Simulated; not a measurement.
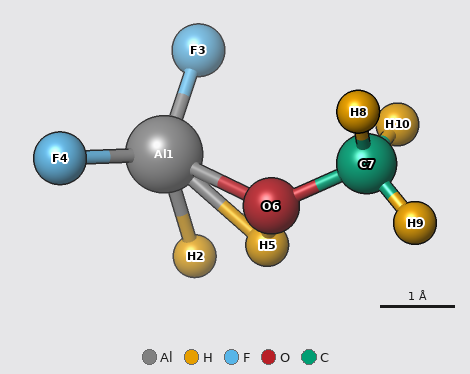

The starting structure (ball-and-stick view, seen at a tilt; atoms are numbered from 1 in the order of the input). Sticks mark near contacts.

# CH$_{5}$AlF$_{2}$O: geometry relaxation (part 1 of 2)

The run: geometry relaxation of CH$_{5}$AlF$_{2}$O. Method and program: RKS PBE0-D4/def2-TZVP.

The geometry is a transition state displaced along its imaginary mode. The reaction was set up to form Al1–O6 and H2–H5 and to break Al1–H2 and H5–O6 (atoms counted from 1 in the order of the input); sticks are drawn by distance alone. Figures and captions count atoms from 1; the log counts them from 0 in places.

**The input**
```yaml
crystal:
  periodic: [false, false, false]
  atoms:
    - {symbol: Al, position_ang: [-1.535275, 0.134601, -0.191258]}
    - {symbol: H, position_ang: [-1.499839, -1.288391, 0.660015]}
    - {symbol: F, position_ang: [-1.378807, -0.041302, -1.840496]}
    - {symbol: F, position_ang: [-2.509380, 1.301988, 0.412763]}
    - {symbol: H, position_ang: [-0.192115, -0.744217, 0.779367]}
    - {symbol: O, position_ang: [0.156493, 0.063672, 0.585596]}
    - {symbol: C, position_ang: [1.488551, 0.123617, 0.004330]}
    - {symbol: H, position_ang: [1.723416, 1.154043, -0.277788]}
    - {symbol: H, position_ang: [2.202234, -0.204054, 0.753949]}
    - {symbol: H, position_ang: [1.544722, -0.499856, -0.886477]}
basis:
  gaussian: {orbitals: def2-TZVP}
hamiltonian: {xc: pbe0, dispersion: d4}
relax: {f_tol: 0.005, max_steps: 200}
```

Machine: 4 threads of Arm Neoverse N1, 23 GiB of memory available, shared host.

Launched with:
```bash
dft run in.yaml --threads 4 --pin off --events-out ev --progress --plain --max-ram 9574MiB
```

**Output**
```
Functional definition: PBE0
  name "PBE0"
  cite "Adamo & Barone, J. Chem. Phys. 110, 6158 (1999) doi:10.1063/1.478522"
  cite "Perdew, Burke & Ernzerhof, Phys. Rev. Lett. 77, 3865 (1996) doi:10.1103/PhysRevLett.77.3865"
  parent pbe
  parameter a = 0.25
  parameter kappa = 0.804
  parameter beta = 0.06672455060314922
  exchange = (1 - a)*pbe_x(kappa = kappa, mu = beta*pi^2/3) + a*exact_x
  correlation = pbe_c(beta = beta)
1142 factors; their error is unknown
mean field evaluation 1: about -15185.4042 eV, gradient 6.7e1 eV
mean field evaluation 2: about -15178.3845 eV, gradient 9.8e1 eV
mean field evaluation 4: about -15192.1537 eV, gradient 2.7e0 eV
mean field evaluation 8: about -15192.1695 eV, gradient 3.2e-2 eV
mean field evaluation 16: about -15192.1997 eV, gradient 7.6e-5 eV
mean field -15192.19970536 eV, -558.3030415292 hartree, gradient 1.1e-5 eV, S^2 0.000000; 0 other end points of the search recorded, 0 dependent functions left out
the calculation of the forces begins
reference -15192.19973862 eV, -558.3030427515 hartree; 25, 25 occupied and 166, 166 virtual orbitals, 1142 factors
relax step   1: F+E_penalty+E_count = -15192.32961681 eV  Δ(F+E_penalty+E_count) = +0.000e0 eV  max|allowed force component| = 5.848e0 eV/Å  Δτ_max = 0.0000 Å  (28 SCF iters, accepted)
these checks for a lower state are left out or cut short: starts, cluster_reference, orbital_swaps, neighbouring_geometries, increment
1142 factors; their error is unknown
mean field -15192.68912431 eV, -558.3210273439 hartree, gradient 2.3e-5 eV, S^2 0.000000; 0 other end points of the search recorded, 0 dependent functions left out
[... from here on the field's lines of each further geometry are left out, up to the last ...]
relax step   2: F+E_penalty+E_count = -15192.81844461 eV  Δ(F+E_penalty+E_count) = -4.888e-1 eV  max|allowed force component| = 8.710e-1 eV/Å  Δτ_max = 0.1971 Å  (30 SCF iters, accepted)
relax step   3: F+E_penalty+E_count = -15192.94923836 eV  Δ(F+E_penalty+E_count) = -1.308e-1 eV  max|allowed force component| = 1.023e0 eV/Å  Δτ_max = 0.1346 Å  (31 SCF iters, accepted)
relax step   4: F+E_penalty+E_count = -15193.04480993 eV  Δ(F+E_penalty+E_count) = -9.557e-2 eV  max|allowed force component| = 1.536e0 eV/Å  Δτ_max = 0.1626 Å  (29 SCF iters, accepted)
relax step   5: F+E_penalty+E_count = -15193.12321499 eV  Δ(F+E_penalty+E_count) = -7.841e-2 eV  max|allowed force component| = 1.222e0 eV/Å  Δτ_max = 0.1948 Å  (29 SCF iters, accepted)
relax step   6: F+E_penalty+E_count = -15193.15901457 eV  Δ(F+E_penalty+E_count) = -3.580e-2 eV  max|allowed force component| = 4.603e-1 eV/Å  Δτ_max = 0.1322 Å  (27 SCF iters, accepted)
relax step   7: F+E_penalty+E_count = -15193.17202665 eV  Δ(F+E_penalty+E_count) = -1.301e-2 eV  max|allowed force component| = 2.168e-1 eV/Å  Δτ_max = 0.1988 Å  (29 SCF iters, accepted)
relax step   8: F+E_penalty+E_count = -15193.17804108 eV  Δ(F+E_penalty+E_count) = -6.014e-3 eV  max|allowed force component| = 1.831e-1 eV/Å  Δτ_max = 0.1018 Å  (30 SCF iters, accepted)
relax step   9: F+E_penalty+E_count = -15193.18098085 eV  Δ(F+E_penalty+E_count) = -2.940e-3 eV  max|allowed force component| = 3.032e-1 eV/Å  Δτ_max = 0.1710 Å  (31 SCF iters, accepted)
relax step  10: F+E_penalty+E_count = -15193.19292243 eV  Δ(F+E_penalty+E_count) = -1.194e-2 eV  max|allowed force component| = 4.545e-2 eV/Å  Δτ_max = 0.0710 Å  (30 SCF iters, accepted)
relax step  11: F+E_penalty+E_count = -15193.18851613 eV  Δ(F+E_penalty+E_count) = +4.406e-3 eV  max|allowed force component| = 2.335e-1 eV/Å  Δτ_max = 0.0874 Å  (29 SCF iters, rejected (line search))
relax step  12: F+E_penalty+E_count = -15193.19578552 eV  Δ(F+E_penalty+E_count) = -2.863e-3 eV  max|allowed force component| = 1.601e-2 eV/Å  Δτ_max = 0.0429 Å  (29 SCF iters, accepted)
relax step  13: F+E_penalty+E_count = -15193.20019629 eV  Δ(F+E_penalty+E_count) = -4.411e-3 eV  max|allowed force component| = 1.523e-1 eV/Å  Δτ_max = 0.0975 Å  (30 SCF iters, accepted)
relax step  14: F+E_penalty+E_count = -15193.20063900 eV  Δ(F+E_penalty+E_count) = -4.427e-4 eV  max|allowed force component| = 3.166e-1 eV/Å  Δτ_max = 0.1464 Å  (29 SCF iters, accepted)
relax step  15: F+E_penalty+E_count = -15193.20617901 eV  Δ(F+E_penalty+E_count) = -5.540e-3 eV  max|allowed force component| = 1.697e-1 eV/Å  Δτ_max = 0.0126 Å  (31 SCF iters, accepted)
relax step  16: F+E_penalty+E_count = -15193.20867337 eV  Δ(F+E_penalty+E_count) = -2.494e-3 eV  max|allowed force component| = 4.864e-2 eV/Å  Δτ_max = 0.0418 Å  (29 SCF iters, accepted)
relax step  17: F+E_penalty+E_count = -15193.20959748 eV  Δ(F+E_penalty+E_count) = -9.241e-4 eV  max|allowed force component| = 7.068e-2 eV/Å  Δτ_max = 0.0779 Å  (30 SCF iters, accepted)
relax step  18: F+E_penalty+E_count = -15193.21064583 eV  Δ(F+E_penalty+E_count) = -1.048e-3 eV  max|allowed force component| = 6.377e-2 eV/Å  Δτ_max = 0.0306 Å  (30 SCF iters, accepted)
relax step  19: F+E_penalty+E_count = -15193.21096769 eV  Δ(F+E_penalty+E_count) = -3.219e-4 eV  max|allowed force component| = 3.167e-2 eV/Å  Δτ_max = 0.0247 Å  (30 SCF iters, accepted)
relax step  20: F+E_penalty+E_count = -15193.21115924 eV  Δ(F+E_penalty+E_count) = -1.915e-4 eV  max|allowed force component| = 1.617e-2 eV/Å  Δτ_max = 0.0271 Å  (30 SCF iters, accepted)
relax step  21: F+E_penalty+E_count = -15193.21122130 eV  Δ(F+E_penalty+E_count) = -6.207e-5 eV  max|allowed force component| = 1.140e-2 eV/Å  Δτ_max = 0.0171 Å  (30 SCF iters, accepted)
the calculation of the forces begins
reference -15193.07658032 eV, -558.3352660896 hartree; 25, 25 occupied and 166, 166 virtual orbitals, 1142 factors
relax step  22: F+E_penalty+E_count = -15193.21123494 eV  Δ(F+E_penalty+E_count) = -1.364e-5 eV  max|allowed force component| = 4.178e-3 eV/Å  Δτ_max = 0.0076 Å  (32 SCF iters, accepted)
```

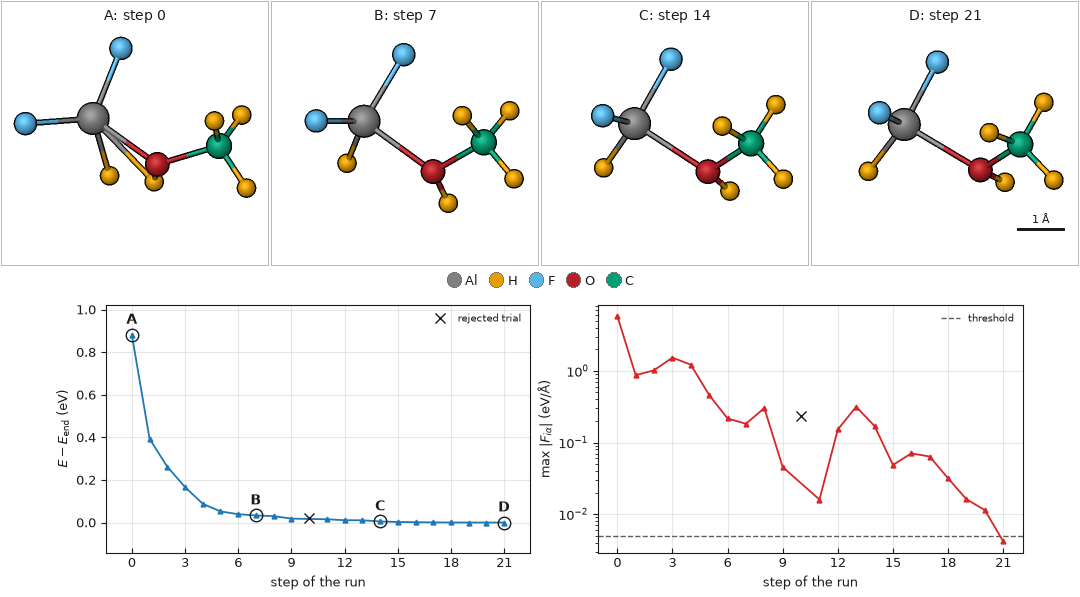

Frames of the relaxation (ball-and-stick view, seen at a tilt) above the curves, on which the letters mark them (the first geometry is step 0 here and step 1 in the log).

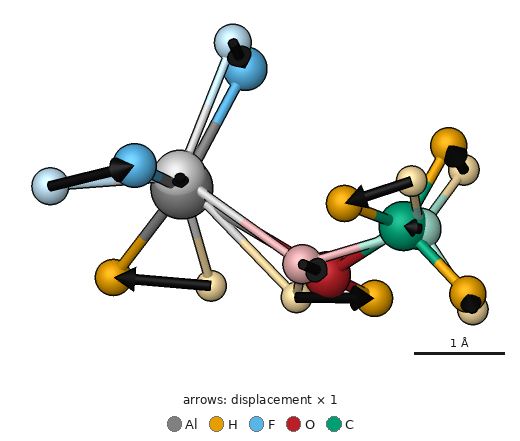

Start (faint) and end (solid) with the displacements as black arrows, at true length (ball-and-stick view, seen at a tilt). The two geometries are laid on each other by the best rigid fit. Over 21 geometry steps the energy falls by 0.882 eV. Largest force component: 5.8 eV/Å at the start, 0.0042 eV/Å at the end. The line search rejected the trial step at point 10 (counted from 0) and went back. The largest move after the best rigid fit is that of F4, 1.18 Å. Largest moves by element: F 1.18 Å, H 1.09 Å, O 0.55 Å, C 0.21 Å, Al 0.18 Å. Distances before and after: Al1–H5 1.876 → 2.496 Å, Al1–H2 1.659 → 1.574 Å, Al1–O6 1.863 → 1.946 Å, H5–O6 0.901 → 0.963 Å. Among the angles that change: Al1–O6–H5 76.8° → 113.9°, H2–Al1–O6 74.6° → 103.4°, F4–Al1–O6 114.5° → 96.8°. (Atoms are counted from 1 in the order of the input.)

```
1142 factors; their error is unknown
mean field -15193.07654750 eV, -558.3352648833 hartree, gradient 1.2e-5 eV, S^2 0.000000; 1 other end points of the search recorded, 0 dependent functions left out
the calculation of the forces begins
reference -15193.07658032 eV, -558.3352660896 hartree; 25, 25 occupied and 166, 166 virtual orbitals, 1142 factors
Total energy: -15193.21126777 eV, -558.3402157620 hartree
Atom 0 at    -1.541969    -0.078559    -0.164614 Å, force     0.002124     0.000721     0.000112 eV/Å
Atom 1 at    -2.504626    -0.906016     0.766671 Å, force    -0.000029    -0.000195     0.000008 eV/Å
Atom 2 at    -1.286415    -0.659807    -1.705045 Å, force    -0.000437    -0.000175     0.000395 eV/Å
Atom 3 at    -1.467548     1.578288    -0.037441 Å, force    -0.000185    -0.000662     0.000237 eV/Å
Atom 4 at     0.446736    -1.381518     0.595826 Å, force    -0.000328     0.000158     0.000346 eV/Å
Atom 5 at     0.222431    -0.445365     0.569638 Å, force     0.002190     0.002248    -0.002943 eV/Å
Atom 6 at     1.340428     0.324562     0.077961 Å, force    -0.004178    -0.002804     0.001905 eV/Å
Atom 7 at     1.018619     1.362322     0.097311 Å, force     0.000275     0.000413    -0.000165 eV/Å
Atom 8 at     2.191014     0.178989     0.742587 Å, force     0.000270     0.000218     0.000083 eV/Å
Atom 9 at     1.581330     0.027205    -0.942893 Å, force     0.000297     0.000078     0.000023 eV/Å
Dipole moment:     1.014300    -0.354999     0.370273 e Å
```

**Trajectory as extended XYZ (Å, eV, eV/Å), 22 frames, from step=1 to step=22**
```
10
Properties=species:S:1:pos:R:3:forces:R:3 step=1 energy=-15192.32962
Al   -1.5353    0.1346   -0.1913   -0.8006  -0.8745  -0.3946
H    -1.4998   -1.2884    0.6600   -0.9354  -0.0023  -0.3644
F    -1.3788   -0.0413   -1.8405    0.0993   0.2314   0.3555
F    -2.5094    1.3020    0.4128   -0.0443   0.3774  -0.0002
H    -0.1921   -0.7442    0.7794   -0.7683  -5.2265   1.6285
O     0.1565    0.0637    0.5856    3.0668   5.8481  -1.5849
C     1.4886    0.1236    0.0043   -0.2156  -0.0605   0.0998
H     1.7234    1.1540   -0.2778   -0.3671  -0.1213   0.1867
H     2.2022   -0.2041    0.7539    0.0405  -0.0811   0.0672
H     1.5447   -0.4999   -0.8865   -0.0752  -0.0906   0.0065
10
Properties=species:S:1:pos:R:3:forces:R:3 step=2 energy=-15192.81845
Al   -1.5506    0.0903   -0.1705   -0.6271  -0.4651  -0.4251
H    -1.6852   -1.3411    0.6185   -0.1145   0.2880  -0.1899
F    -1.3500   -0.0314   -1.8171    0.0933   0.1240   0.2076
F    -2.4782    1.3167    0.4061    0.0299   0.2417   0.0302
H    -0.1199   -0.7703    0.8451    0.6420  -0.8710   0.5454
O     0.1923    0.1067    0.5662    0.0899   0.8302  -0.1740
C     1.5096    0.1416   -0.0115   -0.1508  -0.1365   0.0193
H     1.7129    1.1726   -0.2939   -0.0742  -0.0342   0.0311
H     2.2186   -0.1830    0.7471    0.0764   0.0054  -0.0255
H     1.5504   -0.5021   -0.8900    0.0353   0.0175  -0.0190
10
Properties=species:S:1:pos:R:3:forces:R:3 step=3 energy=-15192.94924
Al   -1.5760    0.0509   -0.1685   -0.2051   0.1547  -0.4372
H    -1.7653   -1.3381    0.5842   -0.2130  -0.1106   0.0143
F    -1.2802   -0.0009   -1.8058    0.0010   0.0173   0.1619
F    -2.4212    1.3550    0.3890    0.0546   0.0213  -0.0042
H    -0.0387   -0.8275    0.9359    0.7595   0.9222  -0.2152
O     0.1876    0.0806    0.5760   -0.4330  -1.0229   0.5923
C     1.4890    0.1460   -0.0228   -0.0413  -0.0405  -0.0110
H     1.6378    1.1823   -0.3157    0.0360  -0.0224  -0.0245
H     2.2288   -0.1433    0.7239    0.0181   0.0433  -0.0571
H     1.5381   -0.5049   -0.8962    0.0232   0.0376  -0.0191
10
Properties=species:S:1:pos:R:3:forces:R:3 step=4 energy=-15193.04481
Al   -1.5939    0.0235   -0.1713   -0.0452   0.1357  -0.1626
H    -1.9203   -1.3730    0.5498   -0.0784   0.1847  -0.1185
F    -1.2100    0.0145   -1.7940   -0.0343  -0.0407   0.1771
F    -2.3486    1.4014    0.3660    0.1106  -0.1909  -0.0432
H     0.0746   -0.8676    1.0294    0.4458   1.3737  -0.5401
O     0.1870    0.0358    0.6053   -0.3484  -1.5357   0.7943
C     1.4688    0.1562   -0.0323    0.0643   0.0437  -0.0320
H     1.5665    1.1973   -0.3338   -0.0011  -0.0533  -0.0028
H     2.2508   -0.0962    0.6882   -0.0892   0.0580  -0.0648
H     1.5251   -0.4918   -0.9073   -0.0240   0.0249  -0.0075
10
Properties=species:S:1:pos:R:3:forces:R:3 step=5 energy=-15193.12321
Al   -1.5937   -0.0073   -0.1674    0.0895   0.5285  -0.1610
H    -2.0986   -1.3499    0.4748   -0.0675  -0.1096   0.0492
F    -1.1273    0.0020   -1.7708   -0.0118  -0.0601   0.1753
F    -2.2575    1.4326    0.3494    0.1566  -0.3023  -0.0599
H     0.2118   -0.9124    1.1264    0.0376   1.1215  -0.5400
O     0.1925   -0.0382    0.6580    0.0262  -1.2215   0.5180
C     1.4407    0.1674   -0.0418    0.0635   0.1324   0.0568
H     1.4613    1.2140   -0.3523   -0.0503  -0.1666   0.0614
H     2.2732   -0.0313    0.6431   -0.2018   0.0658  -0.1112
H     1.4976   -0.4768   -0.9193   -0.0419   0.0120   0.0114
10
Properties=species:S:1:pos:R:3:forces:R:3 step=6 energy=-15193.15901
Al   -1.5868    0.0136   -0.1777    0.1352  -0.4603   0.0727
H    -2.1842   -1.2987    0.4641   -0.0959  -0.0091   0.0407
F    -1.1249   -0.0897   -1.7708    0.0314   0.1380  -0.0636
F    -2.1319    1.4711    0.3639   -0.0066   0.2419  -0.0122
H     0.2790   -0.9614    1.1327   -0.0818   0.0726  -0.0934
O     0.1864   -0.1436    0.6294    0.0929   0.0253   0.0736
C     1.4212    0.1820   -0.0406   -0.1418  -0.0499  -0.0119
H     1.3637    1.2286   -0.3237   -0.0377   0.0399  -0.0054
H     2.2452    0.0341    0.6529    0.0715   0.0069   0.0244
H     1.5323   -0.4358   -0.9301    0.0328  -0.0053  -0.0249
```

The PBE0-D4/def2-TZVP run behind this (10 atoms in its input) took 96 s (wall time) on 4 threads of Arm Neoverse N1. The machine was shared with other jobs. The program was a development build.
